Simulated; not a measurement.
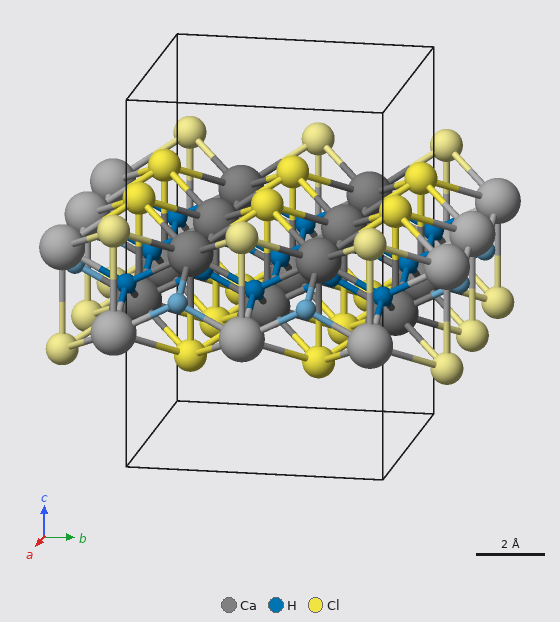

*The structure (ball-and-stick view of the 2 × 2 repeat of the cell, with the vacuum cut short, seen slightly off an axis; neighbours outside the cell are drawn fainter).*

**CaHCl: single-point calculation**

- system: CaHCl (slab, 6 atoms in the cell)
- method: DFT PBE, spin-orbit coupling, plane waves, PAW; levels and slopes on a dense k mesh at the converged density

The structure derives from an entry of the Crystallography Open Database. Figures and captions count atoms from 1; the log counts them from 0 in places.

**What the program printed**
```
Engine: dft, aarch64-unknown-linux-gnu
Pseudopotentials: kind: paw_fr
Pseudopotential: Ca, paw_fr, valence charge 10, recommended cutoff 420 eV (normal), Ca.paw#standard-fr
Pseudopotential: H, paw_fr, valence charge 1, recommended cutoff 420 eV (normal), H.paw#standard-fr
Pseudopotential: Cl, paw_fr, valence charge 7, recommended cutoff 420 eV (normal), Cl.paw#standard-fr
Functional definition: PBE
  parameter kappa = 0.804
  parameter beta = 0.06672455060314922
  exchange = pbe_x(kappa = kappa, mu = beta*pi^2/3)
  correlation = pbe_c(beta = beta)
non-collinear run that drives no moment, with spin-orbit: no starting moment large enough to seed its density (crystal.atoms[].spin), no starting occupations that ask for one, no magnetisation constraint and no magnetic field, so the semilocal B_xc is pinned to zero
Crystal: 6 atoms, lattice volume = 254.860 Å³
Basis set: ecut = 420 eV, 5033 PW (Γ), exchange–correlation on 54×54×240 points (8 copies of the dense FFT grid, shifted against one another)
Bands: 48, of which v1, the nominal top of the filled ones, is band 36 counted from 1 (35 counted from 0)
Symmetry: 16 space group operations + 16 with time reversal
Magnetic group: BNS 129.412 (UNI 1072), of the structure as read, at distance tolerance 6.3e-5 Å
k-points: 55 of 324
Projection manifold: j_resolved (fully-relativistic pseudo-atomic orbitals)
Non-local potential: Ca, projectors of the file, l = 0: 3, l = 1: 4, l = 2: 4
Non-local potential: H, projectors of the file, l = 0: 2, l = 1: 2
Non-local potential: Cl, projectors of the file, l = 0: 2, l = 1: 4, l = 2: 4
PAW form: soft (Blöchl's): semilocal exchange-correlation on the pseudo side does not see the compensation charge
PAW one-centre angular grid: Ca, 110 points (default); XC on 64 Gauss nodes
PAW one-centre angular grid: H, 110 points (default); XC on 64 Gauss nodes
PAW one-centre angular grid: Cl, 110 points (default); XC on 64 Gauss nodes
Initial density: superposition of atomic densities (neutral atoms: chi_scale 0, normalization atom)
Initial wavefunctions: pseudopotential atomic-orbital guess
Functional: x = pbe(κ = 0.804, μ = 0.2195149727645171), c = pbe(β = 0.06672455060314922)
SCF iter   1: F=—  HF=-5834.835705 eV  |F-HF|=—  |Δ(HF+E_count)|=         —  Δρ=3.49e-2  dr2=5.54e0  dr2_m=0.00e0 (ungated)  ethr=3.10e-3  |M|=0.00e0 ∫|m|=0.00e0 μB  |m|>n=0.0e0 m-floor=0.0e0 τ_xc=0.0e0  β_m=0.30  ⟨swp⟩=14.7  Hψ=9203  notcnv=0  defer=40
preconditioner: auto → Resta (q_TF=auto, 1.969 Å⁻¹)  ε∞=2.1  [insulator: Δε(μ)=4.733 eV  Ē_g=9.945 eV  σ=0.050 eV  W_gap=1.00  n_scr=38 (ndim 8)  ℏωp=10.4 eV  f_vac=0.554  D(μ)=0.00/eV (n_scr^D=0)  ε∞_Penn≈2.1  vacuum switching on, ρ_ref=7.2e-3 e/Å³]
spin=Noncollinear: Resta preconditioning applied to the charge; magnetization (m_x, m_y, m_z) channels mix plain (no charge-response kernel on spin).
SCF iter   2: F=—  HF=-5833.636405 eV  |F-HF|=—  |Δ(HF+E_count)|=    1.20e0  Δρ=2.18e-2  dr2=1.95e0  dr2_m=0.00e0 (ungated)  ethr=3.10e-3  |M|=0.00e0 ∫|m|=0.00e0 μB  |m|>n=0.0e0 m-floor=0.0e0 τ_xc=0.0e0  β_m=0.52  ⟨swp⟩=3.0  Hψ=2275  notcnv=0  defer=342
SCF iter   3: F=—  HF=-5833.017046 eV  |F-HF|=—  |Δ(HF+E_count)|=   6.19e-1  Δρ=3.82e-3  dr2=4.21e-2  dr2_m=0.00e0 (ungated)  ethr=3.10e-3  |M|=0.00e0 ∫|m|=0.00e0 μB  |m|>n=0.0e0 m-floor=0.0e0 τ_xc=0.0e0  β_m=0.57  ⟨swp⟩=3.6  Hψ=2308  notcnv=0  defer=320
SCF iter   4: F=—  HF=-5833.032461 eV  |F-HF|=—  |Δ(HF+E_count)|=   1.54e-2  Δρ=1.75e-3  dr2=5.78e-3  dr2_m=0.00e0 (ungated)  ethr=1.17e-4  |M|=0.00e0 ∫|m|=0.00e0 μB  |m|>n=0.0e0 m-floor=0.0e0 τ_xc=0.0e0  β_m=0.71  ⟨swp⟩=4.0  Hψ=2502  notcnv=0  defer=320
SCF iter   5: F=—  HF=-5833.037066 eV  |F-HF|=—  |Δ(HF+E_count)|=   4.60e-3  Δρ=3.07e-4  dr2=2.05e-4  dr2_m=0.00e0 (ungated)  ethr=1.61e-5  |M|=0.00e0 ∫|m|=0.00e0 μB  |m|>n=0.0e0 m-floor=0.0e0 τ_xc=0.0e0  β_m=0.75  ⟨swp⟩=2.1  Hψ=1773  notcnv=0  defer=320
SCF iter   6: F=—  HF=-5833.037281 eV  |F-HF|=—  |Δ(HF+E_count)|=   2.16e-4  Δρ=4.63e-5  dr2=3.07e-6  dr2_m=0.00e0 (ungated)  ethr=5.68e-7  |M|=0.00e0 ∫|m|=0.00e0 μB  |m|>n=0.0e0 m-floor=0.0e0 τ_xc=0.0e0  β_m=0.79  ⟨swp⟩=2.2  Hψ=1792  notcnv=0  defer=320
SCF iter   7: F=—  HF=-5833.037061 eV  |F-HF|=—  |Δ(HF+E_count)|=   2.20e-4  Δρ=1.34e-5  dr2=2.74e-7  dr2_m=0.00e0 (ungated)  ethr=8.52e-9  |M|=0.00e0 ∫|m|=0.00e0 μB  |m|>n=0.0e0 m-floor=0.0e0 τ_xc=0.0e0  β_m=0.85  ⟨swp⟩=2.4  Hψ=2352  notcnv=0  defer=320
SCF iter   8: F=—  HF=-5833.037062 eV  |F-HF|=—  |Δ(HF+E_count)|=   3.05e-7  Δρ=1.20e-6  dr2=4.38e-9  dr2_m=0.00e0 (ungated)  ethr=7.61e-10  |M|=0.00e0 ∫|m|=0.00e0 μB  |m|>n=0.0e0 m-floor=0.0e0 τ_xc=0.0e0  β_m=0.93  ⟨swp⟩=2.0  Hψ=1710  notcnv=0  defer=320
SCF iter   9: F=—  HF=-5833.037062 eV  |F-HF|=—  |Δ(HF+E_count)|=   2.75e-9  Δρ=4.04e-7  dr2=4.03e-10  dr2_m=0.00e0 (ungated)  ethr=1.22e-11  |M|=0.00e0 ∫|m|=0.00e0 μB  |m|>n=0.0e0 m-floor=0.0e0 τ_xc=0.0e0  β_m=0.85  ⟨swp⟩=2.0  Hψ=2115  notcnv=0  defer=320
SCF iter  10: F=—  HF=-5833.037062 eV  |F-HF|=—  |Δ(HF+E_count)|=  6.55e-11  Δρ=1.26e-7  dr2=3.76e-11  dr2_m=0.00e0 (ungated)  ethr=1.12e-12  |M|=0.00e0 ∫|m|=0.00e0 μB  |m|>n=0.0e0 m-floor=0.0e0 τ_xc=0.0e0  β_m=0.75  ⟨swp⟩=2.0  Hψ=2040  notcnv=0  defer=320
SCF iter  11: F=-5833.037062 eV  HF=-5833.037062 eV  |F-HF|=1.27e-11  |Δ(HF+E_count)|=  9.09e-13  Δρ=1.75e-8  dr2=4.98e-13  dr2_m=0.00e0 (ungated)  ethr=1.00e-12  |M|=0.00e0 ∫|m|=0.00e0 μB  |m|>n=0.0e0 m-floor=0.0e0 τ_xc=0.0e0  ⟨swp⟩=20.8  Hψ=9760  notcnv=0
SCF 1 converged in 11 iterations: F = -5833.037062 eV  dr2 = 4.98e-13
  greatest PAW one-centre occupation: 0.995 electrons in one spin orbital (limit 2), on the Ca atom at site 1 (counted from 0), in its partial waves of l = 0
```

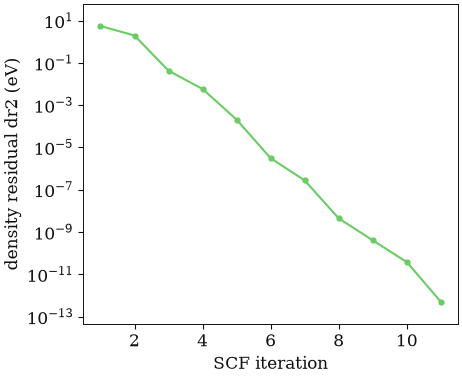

*Convergence of the self-consistent field: density residual dr2 against the SCF iteration.*

The residual falls at every step.

```
NSCF: frozen V_eff on 435 k-points
SCF converged after 11 iterations
Magnetization: |M| = 0.0000 μB,  M = (+0.0000, +0.0000, +0.0000) μB
Absolute magnetization: 0.0000 μB (∫|m|)
  site 0: m = (+0.0000, +0.0000, +0.0000) μB, |m| = 0.0000 μB  (R = 0.90 Å)
  site 1: m = (+0.0000, +0.0000, +0.0000) μB, |m| = 0.0000 μB  (R = 0.90 Å)
  site 2: m = (+0.0000, +0.0000, +0.0000) μB, |m| = 0.0000 μB  (R = 0.90 Å)
  site 3: m = (+0.0000, +0.0000, +0.0000) μB, |m| = 0.0000 μB  (R = 0.90 Å)
  site 4: m = (+0.0000, +0.0000, +0.0000) μB, |m| = 0.0000 μB  (R = 1.17 Å)
  site 5: m = (+0.0000, +0.0000, +0.0000) μB, |m| = 0.0000 μB  (R = 1.17 Å)
Free energy (F): -5833.037062 eV
Harris-Foulkes:  -5833.037062 eV  (|F-HF|=1.27e-11)
Internal energy: -5833.037062 eV  (E = F + TS)
E sigma→0 (E₀):  -5833.037062 eV
Fermi energy:    0.271622 eV
--- Per-component energies (eV) ---
  E_band       = -549.389553
  E_kinetic    = 912.303001
  E_local      = -12301.094091  (includes V_loc(G=0)·N_el)
  E_nonlocal   = 187.054337
  E_hartree    = 5695.926487
  E_xc         = -510.879880
  E_vxc        = -615.197472  (∫ρ·V_xc dr)
  E_paw        = -3036.607630  (= ΣΔE_a)
  E_vpaw       = -124.305880  (= ΣTr[D̂ρ^β])
  E_aug_tail   = -0.002434  (compensation charges beyond the density's cutoff)
  E_ewald      = 3220.263148
  E_smearing   = -0.000000  (= −TS)
  E_closure    = -0.000000  (closes the sum)
  Σ components = -5833.037062   (vs F -5833.037062, Δ=0.00e0)
--- Forces (eV/Å), atoms counted from 1 ---
  atom   1  Ca     0.00000000     0.00000000     0.99029359
  atom   2  Ca     0.00000000     0.00000000    -0.99029359
  atom   3  H      0.00000000     0.00000000     0.00000000
  atom   4  H      0.00000000     0.00000000    -0.00000000
  atom   5  Cl     0.00000000     0.00000000    -0.48861030
  atom   6  Cl     0.00000000     0.00000000     0.48861030
  max |Σ_I F_I| component: 5.55e-17 eV/Å
--- Band table (eV; the first three rows and the last of 55) ---
  k-point 0: bands = ["-40.6865", "-40.6865", "-40.6220", "-40.6220", "-22.0307", "-22.0307", "-21.8650", "-21.8650", "-21.6795", "-21.6795", "-21.5909", "-21.5909", "-21.5084", "-21.5084", "-21.4299", "-21.4299", "-15.8644", "-15.8644", "-15.7720", "-15.7720", "-5.9428", "-5.9428", "-4.3033", "-4.3033", "-3.6968", "-3.6968", "-3.6545", "-3.6545", "-3.6193", "-3.6193", "-3.5690", "-3.5690", "-3.1783", "-3.1783", "-2.2327", "-2.2327", "2.5998", "2.5998", "2.9268", "2.9268", "3.1528", "3.1528", "3.1653", "3.1653", "3.3105", "3.3105", "3.7760", "3.7760"]
  k-point 1: bands = ["-40.6858", "-40.6858", "-40.6223", "-40.6223", "-22.0309", "-22.0309", "-21.8692", "-21.8692", "-21.6780", "-21.6780", "-21.5933", "-21.5933", "-21.5078", "-21.5078", "-21.4326", "-21.4326", "-15.8570", "-15.8570", "-15.7669", "-15.7669", "-5.9323", "-5.9323", "-4.2940", "-4.2940", "-3.7349", "-3.7349", "-3.7231", "-3.7231", "-3.6402", "-3.6402", "-3.6005", "-3.6005", "-3.1161", "-3.1161", "-2.2095", "-2.2095", "2.6456", "2.6456", "2.9059", "2.9059", "3.1310", "3.1310", "3.2121", "3.2121", "3.3127", "3.3127", "3.7716", "3.7716"]
  k-point 2: bands = ["-40.6837", "-40.6837", "-40.6231", "-40.6231", "-22.0315", "-22.0315", "-21.8812", "-21.8812", "-21.6739", "-21.6739", "-21.5996", "-21.5996", "-21.5070", "-21.5070", "-21.4398", "-21.4398", "-15.8357", "-15.8357", "-15.7522", "-15.7522", "-5.9028", "-5.9028", "-4.2674", "-4.2674", "-3.9436", "-3.9436", "-3.8438", "-3.8438", "-3.6633", "-3.6633", "-3.6187", "-3.6187", "-3.0066", "-3.0066", "-2.1566", "-2.1566", "2.7588", "2.7588", "2.8527", "2.8527", "3.0645", "3.0645", "3.3422", "3.3422", "3.3715", "3.3715", "3.7580", "3.7580"]
  k-point 54: bands = ["-40.6394", "-40.6394", "-40.6394", "-40.6394", "-22.0289", "-22.0289", "-22.0289", "-22.0289", "-21.6844", "-21.6844", "-21.6844", "-21.6844", "-21.5288", "-21.5288", "-21.5288", "-21.5288", "-15.5886", "-15.5886", "-15.5886", "-15.5886", "-4.8701", "-4.8701", "-4.8701", "-4.8701", "-4.6723", "-4.6723", "-4.6723", "-4.6723", "-4.0038", "-4.0038", "-4.0038", "-4.0038", "-2.9310", "-2.9310", "-2.9310", "-2.9310", "3.1652", "3.1652", "3.1652", "3.1652", "4.5860", "4.5860", "4.5860", "4.5860", "5.3787", "5.3787", "5.3787", "5.3787"]
```

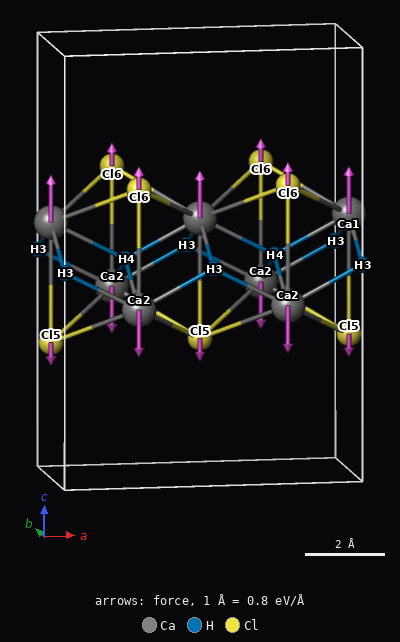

*Forces on the atoms as pink arrows (ball-and-stick view of the 2 × 1 repeat of the cell, with the vacuum cut short, seen slightly off an axis; atoms are numbered from 1 in the order of the input).*

The largest act on Ca1, Ca2 (0.99 eV/Å); Cl5, Cl6 (0.49 eV/Å). The geometry is not a stationary point of this energy.

This output came from the following input.

**The input**
```yaml
crystal:
  lattice:
    - [3.851, 0.0, 0.0]
    - [0.0, 3.851, 0.0]
    - [0.0, 0.0, 17.18521]
  atoms:
    - { symbol: Ca, position: [0.0, 0.5, 0.55828884] }
    - { symbol: Ca, position: [0.5, 0.0, 0.44171116] }
    - { symbol: H, position: [0.0, 0.0, 0.5] }
    - { symbol: H, position: [0.5, 0.5, 0.5] }
    - { symbol: Cl, position: [0.0, 0.5, 0.37823221] }
    - { symbol: Cl, position: [0.5, 0.0, 0.62176779] }
basis:
  ecutwfc: 420
kpoints:
  mp_grid: { grid: [18, 18, 1] }
hamiltonian:
  xc: pbe
scf:
  occupations: { method: gaussian, width: 0.05 }
output:
  forces: true
  eigenvalues: true
  eigenstates:
    nscf_kmesh: { grid: [56, 56, 1] }
    top_band: c12
    de_dk: true
    localisation: true
checkpoint:
  write: ck
  compress: false
  write_wavefunctions: false
  write_every: 100000
magnetization:
  noncollinear: true
  spin_orbit: true
```

Launch command:
```bash
dft run input.yaml --threads 2 --pin off --max-ram 5120MiB --backend cpu --events-out ev --progress --plain --runs-dir out
```

**Key numbers**

- outcome: converged
- electrons treated: 36
- free energy: −5833.0371 eV
- Fermi energy: 0.272 eV
- gap on the k-point mesh: 4.66 eV
- net moment of the cell: 0.00 μB
- integrated absolute moment: 0.00 μB
- largest force (length of the vector): 0.990 eV/Å
- hardware: 2 threads of Arm Neoverse V1, 24 GiB of memory available, shared host
- wall time: 18 min (CPU time 35 min)
- peak memory: 4.1 GiB
